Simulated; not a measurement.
# CH3FMoOS: a spread of methods and bases, part 2 of 2

Gaussian basis; the settings change from run to run. Earlier steps stand in the parts before.

## 9. SVWN5/STO-3G

Set apart from the defaults: multiplicity 3, restricted open-shell orbitals, coordinates scaled by 1.12.

in.yaml reads:

```yaml
crystal:
  periodic: [false, false, false]
  atoms:
    - {symbol: C, position_ang: [-0.439363, 1.008896, 0.530870]}
    - {symbol: Mo, position_ang: [0.339721, -0.968409, -0.437349]}
    - {symbol: O, position_ang: [-1.064328, -1.525537, -1.528161]}
    - {symbol: F, position_ang: [0.875577, -2.314632, 1.031493]}
    - {symbol: S, position_ang: [2.135349, -0.277590, -1.791766]}
    - {symbol: H, position_ang: [-0.790414, 1.818899, -0.313130]}
    - {symbol: H, position_ang: [-1.402907, 0.701969, 1.226214]}
    - {symbol: H, position_ang: [0.449518, 1.492338, 1.219334]}
basis:
  gaussian: {orbitals: STO-3G}
magnetization: {spin_polarized: false, initial_magnetization: 2}
hamiltonian: {xc: {name: SVWN5}}
output: {forces: true}
```

Launch:

```
dft run in.yaml --threads 4 --pin off --events-out ev --progress --plain --max-ram 10444MiB
```

Log:

```text
Functional definition: SVWN5
  name "SVWN5"
  cite "Dirac, Proc. Camb. Phil. Soc. 26, 376 (1930) doi:10.1017/S0305004100016108"
  cite "Slater, Phys. Rev. 81, 385 (1951) doi:10.1103/PhysRev.81.385"
  cite "Vosko, Wilk & Nusair, Can. J. Phys. 58, 1200 (1980) doi:10.1139/p80-159"
  exchange = slater_x
  correlation = vwn5_c
687 factors; integrals over basis functions are off by at most 2.8e-4 eV
mean field evaluation 1: about -123425.9921 eV, gradient 4.6e1 eV
mean field evaluation 2: about -123425.8458 eV, gradient 4.6e1 eV
mean field evaluation 4: about -123422.7138 eV, gradient 4.5e1 eV
mean field evaluation 8: about -123428.4119 eV, gradient 3.5e1 eV
mean field evaluation 16: about -123431.8170 eV, gradient 1.8e-4 eV
mean field evaluation 32: about -123281.4701 eV, gradient 7.7e1 eV
mean field evaluation 64: about -123431.7055 eV, gradient 1.0e0 eV
mean field evaluation 96: about -123430.4869 eV, gradient 6.1e0 eV
mean field evaluation 128: about -123388.8673 eV, gradient 6.2e1 eV
mean field -123431.81703337 eV, -4536.0356108858 hartree, gradient 2.0e-6 eV, S^2 2.000000; 8 other end points of the search recorded, 0 dependent functions left out
the calculation of the forces begins
reference -123431.81705354 eV, -4536.0356116271 hartree; 43, 41 occupied and 11, 13 virtual orbitals, 687 factors
Total energy: -123431.81705354 eV, -4536.0356116271 hartree
Atom 0 at    -0.439363     1.008896     0.530870 Å, force    -0.067172    -0.635966    -0.068495 eV/Å
Atom 1 at     0.339721    -0.968409    -0.437349 Å, force    -3.820155    -3.254711    -1.968610 eV/Å
Atom 2 at    -1.064328    -1.525537    -1.528161 Å, force     7.141469     2.955040     5.732928 eV/Å
Atom 3 at     0.875577    -2.314632     1.031493 Å, force    -1.656271     4.453828    -4.665571 eV/Å
Atom 4 at     2.135349    -0.277590    -1.791766 Å, force    -2.751351    -1.091931     2.263093 eV/Å
Atom 5 at    -0.790414     1.818899    -0.313130 Å, force     0.994702    -2.239637     2.444170 eV/Å
Atom 6 at    -1.402907     0.701969     1.226214 Å, force     2.775894     1.131598    -1.862047 eV/Å
Atom 7 at     0.449518     1.492338     1.219334 Å, force    -2.617116    -1.318220    -1.875468 eV/Å
Dipole moment:     0.184286    -0.041045     0.024942 e Å
```

Run time: 2.8 s. Hardware: 4 threads of Arm Neoverse V2, shared host.

Largest force 9.623 eV/Å, dipole 0.91 D.

## 10. B2GP-PLYP/def2-mTZVPP

Set apart from the defaults: charge +1, multiplicity 2, the search for lower states set to full.

in.yaml reads:

```yaml
crystal:
  periodic: [false, false, false]
  atoms:
    - {symbol: C, position_ang: [-0.392288, 0.900800, 0.473992]}
    - {symbol: Mo, position_ang: [0.303322, -0.864651, -0.390491]}
    - {symbol: O, position_ang: [-0.950293, -1.362086, -1.364430]}
    - {symbol: F, position_ang: [0.781765, -2.066636, 0.920976]}
    - {symbol: S, position_ang: [1.906562, -0.247848, -1.599791]}
    - {symbol: H, position_ang: [-0.705727, 1.624017, -0.279580]}
    - {symbol: H, position_ang: [-1.252596, 0.626758, 1.094834]}
    - {symbol: H, position_ang: [0.401356, 1.332445, 1.088691]}
basis:
  gaussian: {orbitals: def2-mTZVPP}
total_charge: 1
magnetization: {spin_polarized: true, initial_magnetization: 1}
hamiltonian: {xc: {name: B2GP-PLYP}}
scf: {lower_state_search: full}
output: {forces: true}
```

Launched as before.

Log:

```text
Functional definition: B2GP-PLYP
  name "B2GP-PLYP"
  cite "Karton, Tarnopolsky, Lamère, Schatz & Martin, J. Phys. Chem. A 112, 12868 (2008) doi:10.1021/jp801805p"
  cite "Becke, Phys. Rev. A 38, 3098 (1988) doi:10.1103/PhysRevA.38.3098"
  cite "Lee, Yang & Parr, Phys. Rev. B 37, 785 (1988) doi:10.1103/PhysRevB.37.785"
  parameter a = 0.65
  parameter c = 0.36
  exchange = (1 - a)*b88_x + a*exact_x
  correlation = (1 - c)*lyp_c + c*(mp2_os + mp2_ss)
1368 factors; integrals over basis functions are off by at most 8.8e-4 eV
mean field evaluation 1: about -18493.4209 eV, gradient 6.4e1 eV
mean field evaluation 2: about -18493.4664 eV, gradient 6.4e1 eV
mean field evaluation 4: about -18505.6599 eV, gradient 2.7e1 eV
mean field evaluation 8: about -18508.6193 eV, gradient 8.3e-1 eV
mean field evaluation 16: about -18508.6847 eV, gradient 7.6e-2 eV
mean field evaluation 32: about -18508.6852 eV, gradient 2.8e-4 eV
mean field evaluation 64: about -18493.8112 eV, gradient 5.7e1 eV
mean field evaluation 96: about -18445.1446 eV, gradient 1.2e2 eV
mean field evaluation 128: about -18508.6852 eV, gradient 1.7e-2 eV
mean field evaluation 160: about -18489.0532 eV, gradient 7.0e1 eV
mean field evaluation 192: about -18508.6852 eV, gradient 2.5e-4 eV
mean field evaluation 224: about -18507.0409 eV, gradient 3.6e-1 eV
mean field evaluation 256: about -18507.0529 eV, gradient 2.8e-1 eV
mean field evaluation 288: about -18508.6852 eV, gradient 8.6e-3 eV
mean field evaluation 320: about -18508.6852 eV, gradient 7.3e-6 eV
mean field evaluation 352: about -18508.6852 eV, gradient 1.5e-3 eV
mean field evaluation 384: about -18506.7019 eV, gradient 2.2e0 eV
mean field -18508.68523150 eV, -680.1816366203 hartree, gradient 6.4e-6 eV, S^2 0.909521; 12 other end points of the search recorded, 0 dependent functions left out
8 core orbitals not correlated: weight in the atoms' cores, before any rotation towards them, 1.000 or more for the frozen orbitals, at most 0.000 for the correlated occupied ones
reference -18508.68535694 eV, -680.1816412301 hartree; 20, 19 occupied and 114, 115 virtual orbitals, 1368 factors
second order -35.78199260 eV of doubles, -0.00000000 eV of singles
the calculation of the forces begins
Total energy: -18521.56687428 eV, -680.6550282608 hartree
Atom 0 at    -0.392288     0.900800     0.473992 Å, force    -0.073496     0.196112     0.135160 eV/Å
Atom 1 at     0.303322    -0.864651    -0.390491 Å, force    -6.024649    -3.132284     1.424326 eV/Å
Atom 2 at    -0.950293    -1.362086    -1.364430 Å, force     2.559125     1.273462     1.738605 eV/Å
Atom 3 at     0.781765    -2.066636     0.920976 Å, force    -0.124928     0.438852    -0.161982 eV/Å
Atom 4 at     1.906562    -0.247848    -1.599791 Å, force     3.636645     1.467237    -3.007111 eV/Å
Atom 5 at    -0.705727     1.624017    -0.279580 Å, force    -0.043256    -0.063885    -0.057783 eV/Å
Atom 6 at    -1.252596     0.626758     1.094834 Å, force     0.023736    -0.087555    -0.062259 eV/Å
Atom 7 at     0.401356     1.332445     1.088691 Å, force     0.046824    -0.091939    -0.008956 eV/Å
Dipole moment:     0.363298     0.663387    -0.071366 e Å
```

Run time: 44 s. Hardware: 4 threads of Arm Neoverse V2, shared host; peak memory 0.88 GiB.

Largest force 6.938 eV/Å, ⟨S²⟩ 0.910. The spin excess of 0.16 shows a contaminated determinant.

## 11. All runs side by side

```tsv
level	charge	multiplicity	geometry	functions	energy (eV)	time
LC-wPBE/def2-SVPD	0	1	relaxed, point charge	151	-18530.371	1.4 s
BHLYP/def2-mTZVPP	0	1	shaken	142	-18566.124	2.6 s
PBE/def2-mTZVPP	0	1	scaled	142	-18536.109	1.2 s
wB97X-V/STO-3G	0	1	shaken	54	-123632.128	2.9 s
wB97X/def2-TZVPD	0	1	relaxed	230	-18545.868	80 s
HSE06/def2-TZVPP	0	1	shaken, point charge	233	-18537.491	2.6 s
revPBE/ANO-RCC-VTZP	1	2	shaken	234	-126871.734	19 s
SVWN5/STO-3G	0	3	scaled	54	-123431.817	2.8 s
B2GP-PLYP/def2-mTZVPP	1	2	relaxed	142	-18521.567	44 s
```

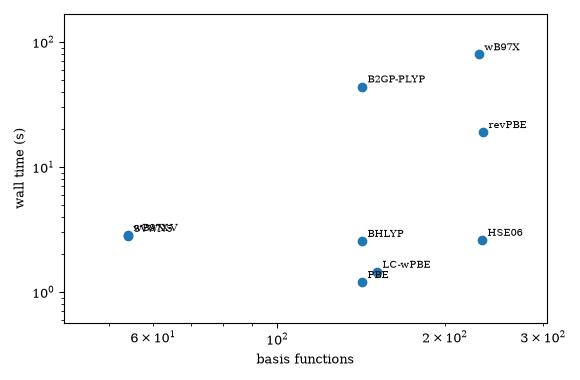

Wall time against the number of basis functions (shared host).

## 12. Summary of results

This closing draws on all 2 parts.

| quantity | value |
| --- | --- |
| runs | 9 |
| quickest | PBE/def2-mTZVPP, 1.2 s |
| slowest | wB97X/def2-TZVPD, 80 s |

The runs differ in state or geometry as well as level, so their energies can't be set against each other. Run time spans a factor of 66, from PBE/def2-mTZVPP to wB97X/def2-TZVPD. The jobs differ in tasks and options as well as level. At the PBE0-D4/def2-TZVP geometry and in the same state, runs without warnings or point charges leave forces up to 0.72 eV/Å (wB97X/def2-TZVPD), against 34.1 eV/Å where the atoms were moved.
